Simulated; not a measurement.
# Run report: H$_{2}$, geometry relaxation

H$_{2}$, computed with RKS PBE0-D4/def2-TZVP.

Figures and captions count atoms from 1; the log counts them from 0 in places.

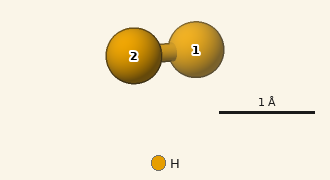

Fig. 1: The input geometry (ball-and-stick view, seen at an oblique angle; atoms are numbered from 1 in the order of the input). Bond lengths as drawn: H–H 0.75 Å.

Input:
```yaml
crystal:
  periodic: [false, false, false]
  atoms:
    - {symbol: H, position_ang: [-0.711708, -1.619423, 1.783301]}
    - {symbol: H, position_ang: [0.029534, -1.538328, 1.830025]}
basis:
  gaussian: {orbitals: def2-TZVP}
hamiltonian: {xc: pbe0, dispersion: d4}
relax: {f_tol: 0.005, max_steps: 200}
```

Launch command:
```bash
dft run in.yaml --threads 8 --pin off --events-out ev --progress --plain --max-ram 19148MiB
```

Log:
```
Functional definition: PBE0
  name "PBE0"
  cite "Adamo & Barone, J. Chem. Phys. 110, 6158 (1999) doi:10.1063/1.478522"
  cite "Perdew, Burke & Ernzerhof, Phys. Rev. Lett. 77, 3865 (1996) doi:10.1103/PhysRevLett.77.3865"
  parent pbe
  parameter a = 0.25
  parameter kappa = 0.804
  parameter beta = 0.06672455060314922
  exchange = (1 - a)*pbe_x(kappa = kappa, mu = beta*pi^2/3) + a*exact_x
  correlation = pbe_c(beta = beta)
88 factors; their error is unknown
mean field evaluation 1: about -31.7046 eV, gradient 5.0e0 eV
mean field evaluation 2: about -31.7888 eV, gradient 7.3e-1 eV
mean field evaluation 4: about -31.7886 eV, gradient 6.0e-2 eV
mean field evaluation 8: about -31.7886 eV, gradient 1.7e-5 eV
mean field -31.78863402 eV, -1.1682107530 hartree, gradient 1.7e-5 eV, S^2 0.000000; 0 other end points of the search recorded, 0 dependent functions left out
the calculation of the forces begins
reference -31.78864989 eV, -1.1682113362 hartree; 1, 1 occupied and 11, 11 virtual orbitals, 88 factors
relax step   1: F+E_penalty+E_count = -31.79024090 eV  Δ(F+E_penalty+E_count) = +0.000e0 eV  max|allowed force component| = 3.609e-2 eV/Å  Δτ_max = 0.0000 Å  (15 SCF iters, accepted)
these checks for a lower state are left out or cut short: starts, cluster_reference, orbital_swaps, neighbouring_geometries, increment
88 factors; their error is unknown
mean field -31.78865274 eV, -1.1682114411 hartree, gradient 7.1e-5 eV, S^2 0.000000; 0 other end points of the search recorded, 0 dependent functions left out
the calculation of the forces begins
reference -31.78866860 eV, -1.1682120240 hartree; 1, 1 occupied and 11, 11 virtual orbitals, 88 factors
relax step   2: F+E_penalty+E_count = -31.79025929 eV  Δ(F+E_penalty+E_count) = -1.839e-5 eV  max|allowed force component| = 8.907e-4 eV/Å  Δτ_max = 0.0005 Å  (12 SCF iters, accepted)
88 factors; their error is unknown
mean field evaluation 16: about -31.7887 eV, gradient 7.1e-5 eV
mean field -31.78865274 eV, -1.1682114411 hartree, gradient 7.1e-5 eV, S^2 0.000000; 1 other end points of the search recorded, 0 dependent functions left out
the calculation of the forces begins
reference -31.78866860 eV, -1.1682120240 hartree; 1, 1 occupied and 11, 11 virtual orbitals, 88 factors
Total energy: -31.79027515 eV, -1.1682710635 hartree
Atom 0 at    -0.711219    -1.619369     1.783332 Å, force     0.000891     0.000097     0.000056 eV/Å
Atom 1 at     0.029045    -1.538382     1.829994 Å, force    -0.000891    -0.000097    -0.000056 eV/Å
Dipole moment:     0.000000     0.000000     0.000000 e Å
```

Trajectory as extended XYZ (Å, eV, eV/Å), 2 frames, from step=1 to step=2:
```
2
Properties=species:S:1:pos:R:3:forces:R:3 step=1 energy=-31.79024
H    -0.7117   -1.6194    1.7833    0.0361   0.0039   0.0023
H     0.0295   -1.5383    1.8300   -0.0361  -0.0039  -0.0023
2
Properties=species:S:1:pos:R:3:forces:R:3 step=2 energy=-31.79026
H    -0.7112   -1.6194    1.7833    0.0009   0.0001   0.0001
H     0.0290   -1.5384    1.8300   -0.0009  -0.0001  -0.0001
```

Key numbers:

| quantity | value |
| --- | --- |
| outcome | converged |
| total energy | −31.7903 eV |
| mean-field energy | −31.7887 eV |
| dispersion energy | −0.0016 eV |
| SCF solution under orbital rotations | stable |
| largest force (length of the vector) at the end | 0.001 eV/Å |
| dipole moment | 0.00 D |
| hardware | 8 threads of Arm Neoverse V1, 23 GiB of memory available, shared host |
| peak memory | 0.58 GiB |

Run time: the PBE0-D4/def2-TZVP relaxation behind this (2 atoms in its input) needed 0.15 s of wall time on 8 threads of Arm Neoverse V1. The machine was shared, and the program was a development build.
